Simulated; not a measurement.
# Ga$_{25}$N$_{23}$: geometry relaxation (part 1 of 3)

Ga$_{25}$N$_{23}$ (defect cell, 48 atoms in the cell), computed with DFT PBE, scalar-relativistic, plane waves, PAW, no spin polarisation.

The structure derives from a Materials Project entry. It belongs to a series of runs on one base structure; here: Ga on a N site (b), charge +0, atoms relaxed at the host's cell.

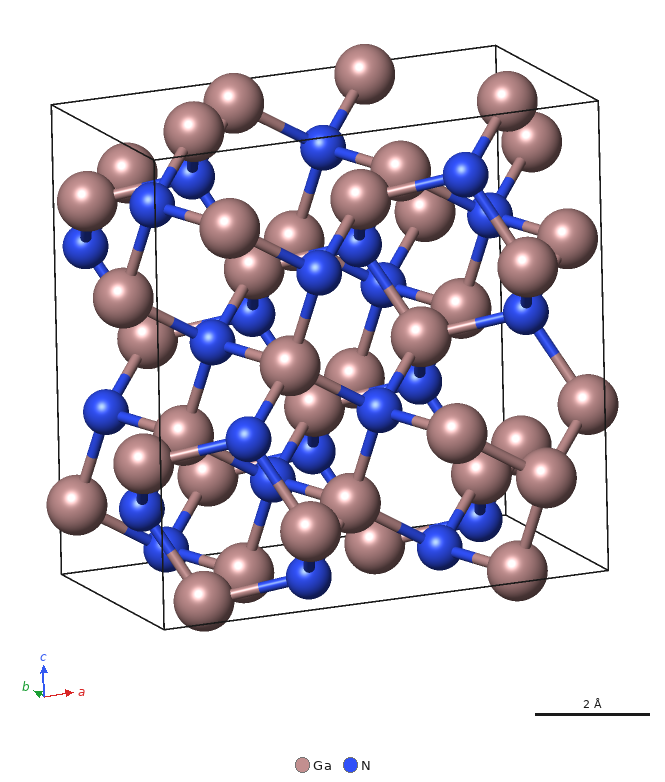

Figure 1. The structure as given in the input (ball-and-stick view of the cell of the calculation, seen slightly off an axis). An atom can appear more than once, as a periodic image. Near neighbours in the periodic cell (some may lie outside the picture): Ga has 1 Ga at 1.97 to 1.98 Å and 3 N at 1.97 to 1.98 Å; Ga has 4 N at 1.97 to 1.98 Å; Ga has 4 Ga at 1.97 to 1.98 Å; N has 4 Ga at 1.97 to 1.98 Å.

## Input file
```yaml
crystal:
  lattice:
    - [-3.218370816, 5.5743817707, -5.2431684095]
    - [6.4367416318, 1.0e-10, -5.2431684095]
    - [-3.2183708159, -5.5743817708, -5.2431684095]
  atoms:
    - { symbol: Ga, position: [0.000288379, 0.1669550456, 0.3336217123] }
    - { symbol: Ga, position: [0.6669550456, 0.3336217123, 0.500288379] }
    - { symbol: Ga, position: [0.3336217123, 0.000288379, 0.1669550456] }
    - { symbol: Ga, position: [0.1669550456, 0.8336217123, 0.500288379] }
    - { symbol: Ga, position: [0.8336217123, 0.500288379, 0.1669550456] }
    - { symbol: Ga, position: [0.500288379, 0.6669550456, 0.3336217123] }
    - { symbol: Ga, position: [0.1669550456, 0.3336217123, 0.000288379] }
    - { symbol: Ga, position: [0.8336217123, 0.000288379, 0.6669550456] }
    - { symbol: Ga, position: [0.500288379, 0.1669550456, 0.8336217123] }
    - { symbol: Ga, position: [0.000288379, 0.6669550456, 0.8336217123] }
    - { symbol: Ga, position: [0.6669550456, 0.8336217123, 0.000288379] }
    - { symbol: Ga, position: [0.3336217123, 0.500288379, 0.6669550456] }
    - { symbol: Ga, position: [0.000288379, 0.8336217123, 0.1669550456] }
    - { symbol: Ga, position: [0.6669550456, 0.000288379, 0.3336217123] }
    - { symbol: Ga, position: [0.3336217123, 0.6669550456, 0.000288379] }
    - { symbol: Ga, position: [0.1669550456, 0.500288379, 0.3336217123] }
    - { symbol: Ga, position: [0.8336217123, 0.1669550456, 0.000288379] }
    - { symbol: Ga, position: [0.500288379, 0.3336217123, 0.1669550456] }
    - { symbol: Ga, position: [0.1669550456, 0.000288379, 0.8336217123] }
    - { symbol: Ga, position: [0.8336217123, 0.6669550456, 0.500288379] }
    - { symbol: Ga, position: [0.500288379, 0.8336217123, 0.6669550456] }
    - { symbol: Ga, position: [0.000288379, 0.3336217123, 0.6669550456] }
    - { symbol: Ga, position: [0.6669550456, 0.500288379, 0.8336217123] }
    - { symbol: Ga, position: [0.3336217123, 0.1669550456, 0.500288379] }
    - { symbol: Ga, position: [0.874711621, 0.0413782877, 0.2080449544] }
    - { symbol: "N", position: [0.5413782877, 0.2080449544, 0.374711621] }
    - { symbol: "N", position: [0.2080449544, 0.874711621, 0.0413782877] }
    - { symbol: "N", position: [0.0413782877, 0.7080449544, 0.374711621] }
    - { symbol: "N", position: [0.7080449544, 0.374711621, 0.0413782877] }
    - { symbol: "N", position: [0.374711621, 0.5413782877, 0.2080449544] }
    - { symbol: "N", position: [0.0413782877, 0.2080449544, 0.874711621] }
    - { symbol: "N", position: [0.7080449544, 0.874711621, 0.5413782877] }
    - { symbol: "N", position: [0.374711621, 0.0413782877, 0.7080449544] }
    - { symbol: "N", position: [0.874711621, 0.5413782877, 0.7080449544] }
    - { symbol: "N", position: [0.5413782877, 0.7080449544, 0.874711621] }
    - { symbol: "N", position: [0.2080449544, 0.374711621, 0.5413782877] }
    - { symbol: "N", position: [0.2080449544, 0.0413782877, 0.374711621] }
    - { symbol: "N", position: [0.874711621, 0.2080449544, 0.5413782877] }
    - { symbol: "N", position: [0.5413782877, 0.874711621, 0.2080449544] }
    - { symbol: "N", position: [0.374711621, 0.7080449544, 0.5413782877] }
    - { symbol: "N", position: [0.0413782877, 0.374711621, 0.2080449544] }
    - { symbol: "N", position: [0.7080449544, 0.5413782877, 0.374711621] }
    - { symbol: "N", position: [0.374711621, 0.2080449544, 0.0413782877] }
    - { symbol: "N", position: [0.0413782877, 0.874711621, 0.7080449544] }
    - { symbol: "N", position: [0.7080449544, 0.0413782877, 0.874711621] }
    - { symbol: "N", position: [0.2080449544, 0.5413782877, 0.874711621] }
    - { symbol: "N", position: [0.874711621, 0.7080449544, 0.0413782877] }
    - { symbol: "N", position: [0.5413782877, 0.374711621, 0.7080449544] }
  host:
    lattice:
      - [3.2183708159, 0.0, 0.0]
      - [-1.609185408, 2.7871908854, 0.0]
      - [0.0, 0.0, 5.2431684095]
    atoms:
      - { symbol: Ga, position: [0.6666666667, 0.3333333333, 0.4991348631] }
      - { symbol: Ga, position: [0.3333333333, 0.6666666667, 0.9991348631] }
      - { symbol: "N", position: [0.6666666667, 0.3333333333, 0.8758651369] }
      - { symbol: "N", position: [0.3333333333, 0.6666666667, 0.3758651369] }
basis:
  ecutwfc: 420
  xc_grid: 2
kpoints:
  mp_grid: { grid: [1, 1, 1], shift: [0.0, 0.0, 0.0] }
hamiltonian:
  xc: pbe
scf:
  occupations: { method: gaussian, width: 0.01 }
output:
  forces: true
  stress: false
  eigenvalues: true
  charged_corrections:
    defect_position: [0.87471162, 0.04137829, 0.20804495]
    epsilon: [[10.4928, 0.0, 0.0], [0.0, 10.4928, 0.0], [0.0, 0.0, 11.6882]]
relax:
  adjacent_minimum: "off"
  f_tol: 0.025
  max_steps: 45
```

Machine: 4 threads of Intel Xeon (Sapphire Rapids), 32 GiB of memory available, shared host.

Command:
```bash
dft run input.yaml --threads 4 --pin off --max-ram 10240MiB --backend cpu --events-out ev --progress --plain --runs-dir out
```

## Log
```
Engine: dft, x86_64-unknown-linux-gnu
Pseudopotentials: kind: paw
Pseudopotential: Ga, paw, valence charge 13, recommended cutoff 420 eV (normal), Ga.paw
Pseudopotential: N, paw, valence charge 5, recommended cutoff 420 eV (normal), N.paw
Functional definition: PBE
  parameter kappa = 0.804
  parameter beta = 0.06672455060314922
  exchange = pbe_x(kappa = kappa, mu = beta*pi^2/3)
  correlation = pbe_c(beta = beta)
Crystal: 48 atoms, lattice volume = 564.388 Å³
Basis set: ecut = 420 eV, 11057 PW (Γ), exchange–correlation on 120×120×120 points (8 copies of the dense FFT grid, shifted against one another)
Bands: 268, of which v1, the nominal top of the filled ones, is band 220 counted from 1 (219 counted from 0)
Symmetry: 3 space group operations
Space group: R3 (ITA 146), of the structure as read, at distance tolerance 8.3e-5 Å
k-points: 1
Non-local potential: Ga, projectors of the file, l = 0: 2, l = 1: 2, l = 2: 3, l = 3: 1
Non-local potential: N, projectors of the file, l = 0: 2, l = 1: 2, l = 2: 1
PAW form: soft (Blöchl's): semilocal exchange-correlation on the pseudo side does not see the compensation charge
PAW one-centre angular grid: Ga, 590 points (default); XC on 64 Gauss nodes
PAW one-centre angular grid: N, 110 points (default); XC on 64 Gauss nodes
Initial density: superposition of atomic densities (neutral atoms: chi_scale 0, normalization atom), corrected by the library's trained network
Initial wavefunctions: pseudopotential atomic-orbital guess
Functional: x = pbe(κ = 0.804, μ = 0.2195149727645171), c = pbe(β = 0.06672455060314922)
SCF iter   1: F=—  HF=-103417.794007 eV  |F-HF|=—  |Δ(HF+E_count)|=         —  Δρ=4.86e-3  dr2=1.86e-1  ethr=1.77e-3  ⟨swp⟩=6.0  Hψ=916  notcnv=0  defer=6
preconditioner: auto → Kerker (q_TF=auto, 2.617 Å⁻¹)  [metal: Δε(μ)=0.000 eV  Ē_g=16.401 eV  σ=0.010 eV  W_gap=0.00  n_scr=166 (ndim 8)  ℏωp=32.8 eV  f_vac=0.009  D(μ)=225.68/eV (n_scr^D=5882)]
SCF iter   2: F=—  HF=-103417.768890 eV  |F-HF|=—  |Δ(HF+E_count)|=   2.51e-2  Δρ=2.86e-3  dr2=8.34e-2  ethr=4.22e-5  ⟨swp⟩=2.0  Hψ=316  notcnv=0  defer=40
SCF iter   3: F=—  HF=-103417.807558 eV  |F-HF|=—  |Δ(HF+E_count)|=   3.87e-2  Δρ=1.34e-2  dr2=1.46e0  ethr=1.90e-5  ⟨swp⟩=4.0  Hψ=446  notcnv=0  defer=40  recentre
SCF iter   4: F=—  HF=-103417.758778 eV  |F-HF|=—  |Δ(HF+E_count)|=   4.88e-2  Δρ=1.85e-3  dr2=4.35e-2  ethr=1.90e-5  ⟨swp⟩=2.0  Hψ=428  notcnv=0  defer=40
preconditioner: auto → Resta (q_TF=auto, 2.617 Å⁻¹)  ε∞=5.0  [insulator: Δε(μ)=1.056 eV  Ē_g=16.474 eV  σ=0.010 eV  W_gap=0.50  n_scr=166 (ndim 8)  ℏωp=32.8 eV  f_vac=0.009  D(μ)=227.48/eV (n_scr^D=5930)  ε∞_Penn≈5.0]
SCF iter   5: F=—  HF=-103417.755642 eV  |F-HF|=—  |Δ(HF+E_count)|=   3.14e-3  Δρ=1.21e-3  dr2=1.66e-2  ethr=9.88e-6  ⟨swp⟩=2.0  Hψ=235  notcnv=0  defer=40
SCF iter   6: F=—  HF=-103417.755414 eV  |F-HF|=—  |Δ(HF+E_count)|=   2.28e-4  Δρ=1.40e-3  dr2=1.83e-2  ethr=3.77e-6  ⟨swp⟩=1.0  Hψ=228  notcnv=0  defer=40
SCF iter   7: F=—  HF=-103417.754822 eV  |F-HF|=—  |Δ(HF+E_count)|=   5.92e-4  Δρ=6.57e-4  dr2=3.70e-3  ethr=3.77e-6  ⟨swp⟩=1.0  Hψ=228  notcnv=0  defer=40
SCF iter   8: F=—  HF=-103417.754423 eV  |F-HF|=—  |Δ(HF+E_count)|=   3.99e-4  Δρ=1.84e-4  dr2=2.95e-4  ethr=8.41e-7  ⟨swp⟩=1.0  Hψ=268  notcnv=0  defer=40
SCF iter   9: F=-103417.754413 eV  HF=-103417.754418 eV  |F-HF|=4.48e-6  |Δ(HF+E_count)|=   5.23e-6  Δρ=2.54e-5  dr2=4.96e-6  ethr=3.55e-9  ⟨swp⟩=9.0  Hψ=1291  notcnv=0
SCF 1 converged in 9 iterations: F = -103417.754413 eV  dr2 = 4.96e-6
  greatest PAW one-centre occupation: 0.995 electrons in one spin orbital (limit 2), on the Ga atom at site 15 (counted from 0), in its partial waves of l = 2
relax step   1: F+E_penalty+E_count = -103417.75441330 eV  Δ(F+E_penalty+E_count) = +0.000e0 eV  max|allowed force component| = 7.056e0 eV/Å  Δτ_max = 0.0000 Å  (9 SCF iters, dr2 threshold 1.56e-5 eV, accepted)
Initial density: handed on by an earlier stage of this run
Initial wavefunctions: those handed on with the density
iter 1 solved again at ethr=1.90e-4 eV; its pass at ethr=3.10e-3 eV (dr2=8.35e-1 eV) is discarded
SCF iter   1: F=—  HF=-103421.612265 eV  |F-HF|=—  |Δ(HF+E_count)|=         —  Δρ=1.42e-2  dr2=8.41e-1  ethr=1.90e-4  ⟨swp⟩=1.0  Hψ=953  notcnv=0  defer=42
preconditioner: auto → Kerker (q_TF=auto, 2.617 Å⁻¹)  [metal: Δε(μ)=0.000 eV  Ē_g=16.403 eV  σ=0.010 eV  W_gap=0.00  n_scr=166 (ndim 8)  ℏωp=32.8 eV  f_vac=0.008  D(μ)=225.68/eV (n_scr^D=5882)]
SCF iter   2: F=—  HF=-103421.481902 eV  |F-HF|=—  |Δ(HF+E_count)|=   1.30e-1  Δρ=7.52e-3  dr2=3.37e-1  ethr=1.90e-4  ⟨swp⟩=2.0  Hψ=429  notcnv=0  defer=42
SCF iter   3: F=—  HF=-103421.429378 eV  |F-HF|=—  |Δ(HF+E_count)|=   5.25e-2  Δρ=3.36e-3  dr2=1.11e-1  ethr=7.67e-5  ⟨swp⟩=4.0  Hψ=434  notcnv=0  defer=42
preconditioner: auto → Resta (q_TF=auto, 2.617 Å⁻¹)  ε∞=5.0  [insulator: Δε(μ)=0.525 eV  Ē_g=16.446 eV  σ=0.010 eV  W_gap=0.61  n_scr=166 (ndim 8)  ℏωp=32.8 eV  f_vac=0.007  D(μ)=299.37/eV (n_scr^D=8932)  ε∞_Penn≈5.0]
SCF iter   4: F=—  HF=-103421.409335 eV  |F-HF|=—  |Δ(HF+E_count)|=   2.00e-2  Δρ=1.31e-3  dr2=2.25e-2  ethr=2.52e-5  ⟨swp⟩=2.0  Hψ=512  notcnv=0  defer=42
SCF iter   5: F=—  HF=-103421.406734 eV  |F-HF|=—  |Δ(HF+E_count)|=   2.60e-3  Δρ=6.17e-4  dr2=3.33e-3  ethr=5.12e-6  ⟨swp⟩=2.0  Hψ=340  notcnv=0  defer=42
SCF iter   6: F=—  HF=-103421.405958 eV  |F-HF|=—  |Δ(HF+E_count)|=   7.77e-4  Δρ=3.98e-4  dr2=2.40e-3  ethr=7.56e-7  ⟨swp⟩=2.0  Hψ=426  notcnv=0  defer=42
SCF iter   7: F=—  HF=-103421.405855 eV  |F-HF|=—  |Δ(HF+E_count)|=   1.02e-4  Δρ=2.30e-4  dr2=3.28e-4  ethr=5.46e-7  ⟨swp⟩=2.0  Hψ=227  notcnv=0  defer=42
SCF iter   8: F=—  HF=-103421.405932 eV  |F-HF|=—  |Δ(HF+E_count)|=   7.70e-5  Δρ=4.65e-4  dr2=2.56e-3  ethr=7.45e-8  ⟨swp⟩=2.0  Hψ=424  notcnv=0  defer=42  recentre
SCF iter   9: F=—  HF=-103421.405880 eV  |F-HF|=—  |Δ(HF+E_count)|=   5.28e-5  Δρ=3.72e-4  dr2=1.70e-3  ethr=7.45e-8  ⟨swp⟩=2.0  Hψ=335  notcnv=0  defer=42
SCF iter  10: F=—  HF=-103421.405899 eV  |F-HF|=—  |Δ(HF+E_count)|=   1.98e-5  Δρ=4.24e-4  dr2=2.13e-3  ethr=7.45e-8  ⟨swp⟩=1.0  Hψ=226  notcnv=0  defer=42
SCF iter  11: F=—  HF=-103421.405839 eV  |F-HF|=—  |Δ(HF+E_count)|=   6.07e-5  Δρ=2.65e-4  dr2=8.34e-4  ethr=7.45e-8  ⟨swp⟩=2.0  Hψ=227  notcnv=0  defer=42
SCF iter  12: F=-103421.405792 eV  HF=-103421.405810 eV  |F-HF|=1.84e-5  |Δ(HF+E_count)|=   2.86e-5  Δρ=6.95e-5  dr2=3.04e-5  ethr=2.27e-8  ⟨swp⟩=9.0  Hψ=1034  notcnv=0
SCF 2 converged in 12 iterations: F = -103421.405792 eV  dr2 = 3.04e-5
relax step   2: F+E_penalty+E_count = -103421.40579179 eV  Δ(F+E_penalty+E_count) = -3.651e0 eV  max|allowed force component| = 1.661e0 eV/Å  Δτ_max = 0.1965 Å  (12 SCF iters, dr2 threshold 1.00e-4 eV, accepted)
SCF iter   1: F=—  HF=-103421.959347 eV  |F-HF|=—  |Δ(HF+E_count)|=         —  Δρ=8.35e-3  dr2=1.96e-1  ethr=7.41e-4  ⟨swp⟩=4.0  Hψ=631  notcnv=0  defer=42
preconditioner: auto → Kerker (q_TF=auto, 2.617 Å⁻¹)  [metal: Δε(μ)=0.000 eV  Ē_g=16.372 eV  σ=0.010 eV  W_gap=0.00  n_scr=166 (ndim 8)  ℏωp=32.8 eV  f_vac=0.008  D(μ)=225.68/eV (n_scr^D=5882)]
SCF iter   2: F=—  HF=-103421.930316 eV  |F-HF|=—  |Δ(HF+E_count)|=   2.90e-2  Δρ=4.47e-3  dr2=7.49e-2  ethr=4.44e-5  ⟨swp⟩=2.0  Hψ=314  notcnv=0  defer=42
SCF iter   3: F=—  HF=-103421.919356 eV  |F-HF|=—  |Δ(HF+E_count)|=   1.10e-2  Δρ=7.45e-4  dr2=7.77e-3  ethr=1.70e-5  ⟨swp⟩=4.0  Hψ=433  notcnv=0  defer=42
SCF iter   4: F=—  HF=-103421.917992 eV  |F-HF|=—  |Δ(HF+E_count)|=   1.36e-3  Δρ=4.75e-4  dr2=2.92e-3  ethr=1.77e-6  ⟨swp⟩=2.0  Hψ=473  notcnv=0  defer=42
SCF iter   5: F=—  HF=-103421.917018 eV  |F-HF|=—  |Δ(HF+E_count)|=   9.74e-4  Δρ=1.46e-4  dr2=7.79e-4  ethr=6.65e-7  ⟨swp⟩=2.0  Hψ=424  notcnv=0  defer=42
SCF iter   6: F=—  HF=-103421.916928 eV  |F-HF|=—  |Δ(HF+E_count)|=   8.93e-5  Δρ=1.01e-4  dr2=1.87e-4  ethr=1.77e-7  ⟨swp⟩=2.0  Hψ=424  notcnv=0  defer=42
SCF iter   7: F=-103421.916809 eV  HF=-103421.916896 eV  |F-HF|=8.68e-5  |Δ(HF+E_count)|=   3.24e-5  Δρ=6.68e-5  dr2=7.29e-5  ethr=2.27e-8  ⟨swp⟩=9.0  Hψ=1240  notcnv=0
SCF 3 converged in 7 iterations: F = -103421.916809 eV  dr2 = 7.29e-5
  greatest PAW one-centre occupation: 0.995 electrons in one spin orbital (limit 2), on the Ga atom at site 23 (counted from 0), in its partial waves of l = 2
relax step   3: F+E_penalty+E_count = -103421.91680924 eV  Δ(F+E_penalty+E_count) = -5.110e-1 eV  max|allowed force component| = 5.339e-1 eV/Å  Δτ_max = 0.0851 Å  (7 SCF iters, dr2 threshold 1.00e-4 eV, accepted)
SCF iter   1: F=—  HF=-103421.982602 eV  |F-HF|=—  |Δ(HF+E_count)|=         —  Δρ=5.72e-3  dr2=8.35e-2  ethr=2.06e-4  ⟨swp⟩=4.0  Hψ=622  notcnv=0  defer=42
preconditioner: auto → Kerker (q_TF=auto, 2.617 Å⁻¹)  [metal: Δε(μ)=0.000 eV  Ē_g=16.358 eV  σ=0.010 eV  W_gap=0.00  n_scr=166 (ndim 8)  ℏωp=32.8 eV  f_vac=0.008  D(μ)=225.68/eV (n_scr^D=5882)]
SCF iter   2: F=—  HF=-103421.970717 eV  |F-HF|=—  |Δ(HF+E_count)|=   1.19e-2  Δρ=3.03e-3  dr2=3.22e-2  ethr=1.90e-5  ⟨swp⟩=2.0  Hψ=314  notcnv=0  defer=42
SCF iter   3: F=—  HF=-103421.966605 eV  |F-HF|=—  |Δ(HF+E_count)|=   4.11e-3  Δρ=4.69e-4  dr2=4.33e-3  ethr=7.33e-6  ⟨swp⟩=3.0  Hψ=431  notcnv=0  defer=42
SCF iter   4: F=—  HF=-103421.966428 eV  |F-HF|=—  |Δ(HF+E_count)|=   1.77e-4  Δρ=3.26e-4  dr2=1.79e-3  ethr=9.84e-7  ⟨swp⟩=2.0  Hψ=428  notcnv=0  defer=42
SCF iter   5: F=—  HF=-103421.965800 eV  |F-HF|=—  |Δ(HF+E_count)|=   6.28e-4  Δρ=1.12e-4  dr2=5.66e-4  ethr=4.07e-7  ⟨swp⟩=2.0  Hψ=423  notcnv=0  defer=42
SCF iter   6: F=—  HF=-103421.965736 eV  |F-HF|=—  |Δ(HF+E_count)|=   6.40e-5  Δρ=7.56e-5  dr2=1.25e-4  ethr=1.29e-7  ⟨swp⟩=2.0  Hψ=424  notcnv=0  defer=42
SCF iter   7: F=—  HF=-103421.965720 eV  |F-HF|=—  |Δ(HF+E_count)|=   1.61e-5  Δρ=5.70e-5  dr2=4.41e-5  ethr=2.83e-8  ⟨swp⟩=2.0  Hψ=466  notcnv=0  defer=42
SCF iter   8: F=-103421.965695 eV  HF=-103421.965703 eV  |F-HF|=8.55e-6  |Δ(HF+E_count)|=   1.70e-5  Δρ=2.23e-5  dr2=1.17e-5  ethr=4.05e-9  ⟨swp⟩=11.0  Hψ=1330  notcnv=0
SCF 4 converged in 8 iterations: F = -103421.965695 eV  dr2 = 1.17e-5
  greatest PAW one-centre occupation: 0.995 electrons in one spin orbital (limit 2), on the Ga atom at site 21 (counted from 0), in its partial waves of l = 2
relax step   4: F+E_penalty+E_count = -103421.96569472 eV  Δ(F+E_penalty+E_count) = -4.889e-2 eV  max|allowed force component| = 4.135e-1 eV/Å  Δτ_max = 0.0643 Å  (8 SCF iters, dr2 threshold 1.78e-5 eV, accepted)
```
